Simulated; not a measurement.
# ClH5N2OSi: single points with varied inputs

How do the results and run time of ClH5N2OSi respond when the settings are drawn wide?

Computed with an electronic-structure code, Gaussian basis. Level: the settings change from run to run.

## 1. The relaxed structure

The structure was relaxed beforehand with PBE0-D4 in a triple-zeta def2 set.

10 atoms, charge 0, spin multiplicity 1.

Atoms are counted from 1 here; the program's logs count them from 0.

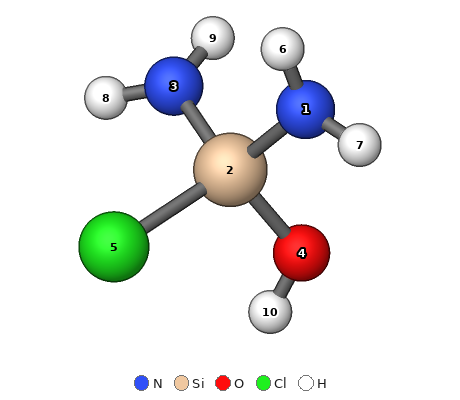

The structure; nitrogen blue, silicon light orange, oxygen red, chlorine green, hydrogen white; atoms are numbered from 1 in the order of the file.

## 2. B2PLYP/ANO-RCC-VTZP

Set apart from the defaults: atoms shaken by 0.03 Å.

Contents of in.yaml:

```yaml
crystal:
  periodic: [false, false, false]
  atoms:
    - {symbol: N, position_ang: [-1.181794, -0.575044, -1.009535]}
    - {symbol: Si, position_ang: [0.194423, 0.067595, -0.161666]}
    - {symbol: N, position_ang: [-0.060179, 0.074714, 1.539230]}
    - {symbol: O, position_ang: [1.457424, -0.685574, -0.777069]}
    - {symbol: Cl, position_ang: [0.545808, 2.171720, -0.496316]}
    - {symbol: H, position_ang: [-2.130181, -0.278768, -0.629072]}
    - {symbol: H, position_ang: [-1.097386, -0.806099, -1.866734]}
    - {symbol: H, position_ang: [0.275917, 0.752327, 2.178459]}
    - {symbol: H, position_ang: [-0.284594, -0.813878, 1.991163]}
    - {symbol: H, position_ang: [2.296070, -0.220811, -0.826552]}
basis:
  gaussian: {orbitals: ANO-RCC-VTZP}
hamiltonian: {xc: {name: B2PLYP}}
output: {forces: true}
```

The run is started by

```bash
$ dft run in.yaml --threads 4 --pin off --events-out ev --progress --plain --max-ram 10444MiB
```

What it wrote (excerpt; [...] marks lines left out):

```text
Functional definition: B2PLYP
  name "B2PLYP"
  cite "Grimme, J. Chem. Phys. 124, 034108 (2006) doi:10.1063/1.2148954"
  cite "Becke, Phys. Rev. A 38, 3098 (1988) doi:10.1103/PhysRevA.38.3098"
  cite "Lee, Yang & Parr, Phys. Rev. B 37, 785 (1988) doi:10.1103/PhysRevB.37.785"
[...]
1360 factors; integrals over basis functions are off by at most 8.5e-4 eV
[...]
mean field -25555.94255168 eV, -939.1635663343 hartree, gradient 4.8e-6 eV, S^2 0.000000; 0 other end points of the search recorded, 0 dependent functions left out
13 core orbitals not correlated: weight in the atoms' cores, before any rotation towards them, 1.000 or more for the frozen orbitals, at most 0.000 for the correlated occupied ones
reference -25555.94274476 eV, -939.1635734299 hartree; 16, 16 occupied and 199, 199 virtual orbitals, 1360 factors
second order -32.19952357 eV of doubles, -0.00000000 eV of singles
[...]
Total energy: -25564.63661613 eV, -939.4830673096 hartree
Relativity: scalar
Atom 0 at    -1.181794    -0.575044    -1.009535 Å, force    -1.164860     3.070866     9.406233 eV/Å
Atom 1 at     0.194423     0.067595    -0.161666 Å, force    -1.932982     1.718374     0.500534 eV/Å
Atom 2 at    -0.060179     0.074714     1.539230 Å, force    -0.568746    -1.596332    -0.815060 eV/Å
Atom 3 at     1.457424    -0.685574    -0.777069 Å, force     1.301280    -0.742778    -0.642661 eV/Å
Atom 4 at     0.545808     2.171720    -0.496316 Å, force    -0.087982    -0.803256     0.048031 eV/Å
Atom 5 at    -2.130181    -0.278768    -0.629072 Å, force     1.932836    -0.761596    -1.263640 eV/Å
Atom 6 at    -1.097386    -0.806099    -1.866734 Å, force     0.212560    -1.939718    -7.320886 eV/Å
Atom 7 at     0.275917     0.752327     2.178459 Å, force     0.279414     0.528221     0.226311 eV/Å
Atom 8 at    -0.284594    -0.813878     1.991163 Å, force     0.141472     0.605129    -0.165719 eV/Å
Atom 9 at     2.296070    -0.220811    -0.826552 Å, force    -0.112993    -0.078911     0.026857 eV/Å
Dipole moment:    -0.038147    -0.283904     0.210703 e Å
```

Run time: 10 s. Hardware: 4 threads of AMD EPYC 9R45, shared host; peak memory 0.89 GiB.

Largest force 9.963 eV/Å, dipole 1.71 D.

## 3. RPA/6-31G*

Options: density fitting with def2-universal-jkfit.

Contents of in.yaml:

```yaml
crystal:
  periodic: [false, false, false]
  atoms:
    - {symbol: N, position_ang: [-1.157944, -0.516498, -0.916489]}
    - {symbol: Si, position_ang: [0.183010, 0.154212, -0.141845]}
    - {symbol: N, position_ang: [-0.076233, 0.075962, 1.530006]}
    - {symbol: O, position_ang: [1.451565, -0.640982, -0.804656]}
    - {symbol: Cl, position_ang: [0.557237, 2.172445, -0.465107]}
    - {symbol: H, position_ang: [-2.091913, -0.278331, -0.631002]}
    - {symbol: H, position_ang: [-1.105233, -0.808124, -1.877648]}
    - {symbol: H, position_ang: [0.312191, 0.760552, 2.154920]}
    - {symbol: H, position_ang: [-0.275035, -0.800295, 1.983233]}
    - {symbol: H, position_ang: [2.285355, -0.170041, -0.828413]}
basis:
  gaussian: {orbitals: "6-31G*", fitting: {mean_field: def2-universal-jkfit}}
hamiltonian: {xc: {name: HF}}
correlation: {method: rpa}
```

Same command.

What it wrote:

```text
Functional definition: HF
  name "HF"
  cite "Fock, Z. Phys. 61, 126 (1930) doi:10.1007/BF01340294"
  parent pbe
  exchange = exact_x
  correlation = 0
577 factors; integrals over basis functions are off by at most 8.1e-2 eV
mean field evaluation 1: about -25444.8491 eV, gradient 4.7e1 eV
mean field evaluation 2: about -25448.0873 eV, gradient 2.4e1 eV
mean field evaluation 4: about -25449.1356 eV, gradient 8.3e-1 eV
mean field -25449.13773843 eV, -935.2385618421 hartree, gradient 1.3e-6 eV, S^2 0.000000; 0 other end points of the search recorded, 0 dependent functions left out
13 core orbitals not correlated: weight in the atoms' cores, before any rotation towards them, 1.000 or more for the frozen orbitals, at most 0.000 for the correlated occupied ones
reference -25449.13773843 eV, -935.2385618421 hartree; 16, 16 occupied and 64, 64 virtual orbitals, 577 factors
Total energy: -25470.70998450 eV, -936.0313272631 hartree
```

Wall time 0.2 s (4 threads of AMD EPYC 9R45, shared host).

## 4. r2SCANh/cc-pVTZ-DK

Options: atoms shaken by 0.08 Å, finite nuclei, high accuracy.

Contents of in.yaml:

```yaml
crystal:
  periodic: [false, false, false]
  atoms:
    - {symbol: N, position_ang: [-1.197317, -0.537437, -0.880471]}
    - {symbol: Si, position_ang: [0.050722, 0.209258, -0.213675]}
    - {symbol: N, position_ang: [-0.130711, 0.064526, 1.481973]}
    - {symbol: O, position_ang: [1.389265, -0.742445, -0.861316]}
    - {symbol: Cl, position_ang: [0.477762, 2.215317, -0.394790]}
    - {symbol: H, position_ang: [-2.071241, -0.306066, -0.490961]}
    - {symbol: H, position_ang: [-1.048605, -0.837632, -1.954286]}
    - {symbol: H, position_ang: [0.311624, 0.742876, 2.184802]}
    - {symbol: H, position_ang: [-0.211984, -0.783978, 1.995529]}
    - {symbol: H, position_ang: [2.436084, -0.133937, -0.815634]}
basis:
  gaussian: {orbitals: cc-pVTZ-DK, nuclear_model: gaussian}
hamiltonian: {xc: {name: r2SCANh}}
accuracy: high
```

Same command.

What it wrote (excerpt; [...] marks lines left out):

```text
Functional definition: r2SCANh
  name "r2SCANh"
  cite "Bursch, Neugebauer, Ehlert & Grimme, J. Chem. Phys. 156, 134105 (2022) doi:10.1063/5.0086040"
  cite "Furness, Kaplan, Ning, Perdew & Sun, J. Phys. Chem. Lett. 11, 8208 (2020) doi:10.1021/acs.jpclett.0c02405"
  cite "Furness, Kaplan, Ning, Perdew & Sun, J. Phys. Chem. Lett. 11, 9248 (2020) doi:10.1021/acs.jpclett.0c03077"
  parent r2scan
[...]
4048 factors; integrals over basis functions are off by at most 2.2e-8 eV
[...]
mean field -25568.38731361 eV, -939.6209028999 hartree, gradient 2.1e-8 eV, S^2 0.000000; 0 other end points of the search recorded, 0 dependent functions left out
reference -25568.38731446 eV, -939.6209029309 hartree; 29, 29 occupied and 199, 199 virtual orbitals, 4048 factors
Total energy: -25568.38731446 eV, -939.6209029309 hartree
Relativity: scalar
```

Run time: 6 s. Hardware: 4 threads of AMD EPYC 9R45, shared host; peak memory 1.6 GiB.

## 5. RPBE/def2-SVPD

This run has D3(BJ) with three-body dispersion, the search for lower states set to full.

Contents of in.yaml:

```yaml
crystal:
  periodic: [false, false, false]
  atoms:
    - {symbol: N, position_ang: [-1.157944, -0.516498, -0.916489]}
    - {symbol: Si, position_ang: [0.183010, 0.154212, -0.141845]}
    - {symbol: N, position_ang: [-0.076233, 0.075962, 1.530006]}
    - {symbol: O, position_ang: [1.451565, -0.640982, -0.804656]}
    - {symbol: Cl, position_ang: [0.557237, 2.172445, -0.465107]}
    - {symbol: H, position_ang: [-2.091913, -0.278331, -0.631002]}
    - {symbol: H, position_ang: [-1.105233, -0.808124, -1.877648]}
    - {symbol: H, position_ang: [0.312191, 0.760552, 2.154920]}
    - {symbol: H, position_ang: [-0.275035, -0.800295, 1.983233]}
    - {symbol: H, position_ang: [2.285355, -0.170041, -0.828413]}
basis:
  gaussian: {orbitals: def2-SVPD}
hamiltonian: {xc: {name: RPBE}, dispersion: d3bjatm}
scf: {lower_state_search: full}
output: {forces: true}
```

Same command.

What it wrote (excerpt; [...] marks lines left out):

```text
Functional definition: RPBE
  name "RPBE"
  cite "Hammer, Hansen & Nørskov, Phys. Rev. B 59, 7413 (1999) doi:10.1103/PhysRevB.59.7413"
  cite "Perdew, Burke & Ernzerhof, Phys. Rev. Lett. 77, 3865 (1996) doi:10.1103/PhysRevLett.77.3865"
[...]
1359 factors; their error is unknown
[...]
mean field -25501.58768064 eV, -937.1660616667 hartree, gradient 2.4e-5 eV, S^2 0.000000; 0 other end points of the search recorded, 0 dependent functions left out
[...]
reference -25501.58772841 eV, -937.1660634219 hartree; 29, 29 occupied and 125, 125 virtual orbitals, 1359 factors
Total energy: -25502.94929605 eV, -937.2161001100 hartree
Atom 0 at    -1.157944    -0.516498    -0.916489 Å, force    -0.269309    -0.346494    -0.074349 eV/Å
Atom 1 at     0.183010     0.154212    -0.141845 Å, force    -0.398646     0.456224     0.240739 eV/Å
Atom 2 at    -0.076233     0.075962     1.530006 Å, force    -0.238958     0.093792     0.346336 eV/Å
Atom 3 at     1.451565    -0.640982    -0.804656 Å, force     0.660149    -0.961459    -0.635095 eV/Å
Atom 4 at     0.557237     2.172445    -0.465107 Å, force     0.126182     0.639425    -0.087466 eV/Å
Atom 5 at    -2.091913    -0.278331    -0.631002 Å, force    -0.493178     0.112445     0.154439 eV/Å
Atom 6 at    -1.105233    -0.808124    -1.877648 Å, force     0.013511    -0.156803    -0.516024 eV/Å
Atom 7 at     0.312191     0.760552     2.154920 Å, force     0.201391     0.368052     0.345439 eV/Å
Atom 8 at    -0.275035    -0.800295     1.983233 Å, force    -0.125129    -0.460354     0.241847 eV/Å
Atom 9 at     2.285355    -0.170041    -0.828413 Å, force     0.523986     0.255172    -0.015865 eV/Å
Dipole moment:    -0.085215    -0.193772     0.184196 e Å
```

It took 0.7 s on 4 threads of AMD EPYC 9R45, shared host; peak memory 0.26 GiB.

Largest force 1.328 eV/Å, dipole 1.35 D.

## 6. wB97X/6-31++G**

Options: multiplicity 3, restricted open-shell orbitals, atoms shaken by 0.03 Å, the search for lower states set to light.

Contents of in.yaml:

```yaml
crystal:
  periodic: [false, false, false]
  atoms:
    - {symbol: N, position_ang: [-1.172986, -0.510858, -0.927007]}
    - {symbol: Si, position_ang: [0.173431, 0.159714, -0.192332]}
    - {symbol: N, position_ang: [-0.094137, 0.079777, 1.587674]}
    - {symbol: O, position_ang: [1.411524, -0.645787, -0.808524]}
    - {symbol: Cl, position_ang: [0.544695, 2.174072, -0.495995]}
    - {symbol: H, position_ang: [-2.084789, -0.268950, -0.637744]}
    - {symbol: H, position_ang: [-1.147992, -0.832968, -1.922978]}
    - {symbol: H, position_ang: [0.303502, 0.753982, 2.151872]}
    - {symbol: H, position_ang: [-0.279173, -0.807426, 1.936198]}
    - {symbol: H, position_ang: [2.262621, -0.158844, -0.847656]}
basis:
  gaussian: {orbitals: "6-31++G**"}
magnetization: {spin_polarized: false, initial_magnetization: 2}
hamiltonian: {xc: {name: wB97X}}
scf: {lower_state_search: light}
output: {forces: true}
```

Launched as before.

What it wrote (excerpt; [...] marks lines left out):

```text
Functional definition: wB97X
  name "wB97X"
  cite "Chai & Head-Gordon, J. Chem. Phys. 128, 084106 (2008) doi:10.1063/1.2834918"
  cite "Becke, J. Chem. Phys. 107, 8554 (1997) doi:10.1063/1.475007"
[...]
  # The coefficients of nought are those of the uniform gas.
[...]
      + exact_x_lr(omega)
[...]
      + integral(e_c_pw_opposite_spin*poly(b97_u_opposite, 1, cos1, cos2, cos3, cos4))
1184 factors; integrals over basis functions are off by at most 1.1e-3 eV
321 factors; integrals over basis functions are off by at most 1.5e-5 eV
[...]
mean field -25504.78232763 eV, -937.2834627781 hartree, gradient 4.5e-5 eV, S^2 2.000000; 4 other end points of the search recorded, 0 dependent functions left out
[...]
reference -25504.78232884 eV, -937.2834628226 hartree; 30, 28 occupied and 103, 105 virtual orbitals, 1184 factors
Total energy: -25504.78232884 eV, -937.2834628226 hartree
Atom 0 at    -1.172986    -0.510858    -0.927007 Å, force     0.525761    -0.604096    -1.535489 eV/Å
Atom 1 at     0.173431     0.159714    -0.192332 Å, force    -0.820083     1.194103    -1.727292 eV/Å
Atom 2 at    -0.094137     0.079777     1.587674 Å, force    -0.165964     0.139623    -3.682557 eV/Å
Atom 3 at     1.411524    -0.645787    -0.808524 Å, force     1.955062    -0.108152    -0.100989 eV/Å
Atom 4 at     0.544695     2.174072    -0.495995 Å, force    -0.106839    -0.073200     0.066702 eV/Å
Atom 5 at    -2.084789    -0.268950    -0.637744 Å, force    -1.227715     0.184755     0.323015 eV/Å
Atom 6 at    -1.147992    -0.832968    -1.922978 Å, force     0.107524     0.428653     1.424101 eV/Å
Atom 7 at     0.303502     0.753982     2.151872 Å, force     1.336061     2.717147     3.036135 eV/Å
Atom 8 at    -0.279173    -0.807426     1.936198 Å, force    -1.018155    -3.294677     2.151750 eV/Å
Atom 9 at     2.262621    -0.158844    -0.847656 Å, force    -0.585651    -0.584157     0.044622 eV/Å
Dipole moment:    -0.121407     0.064480    -0.821895 e Å
```

Run time: 6.5 s. Hardware: 4 threads of AMD EPYC 9R45, shared host; peak memory 0.65 GiB.

Largest force 4.288 eV/Å, dipole 4.00 D.

(Part 1 of 2 ends here.)
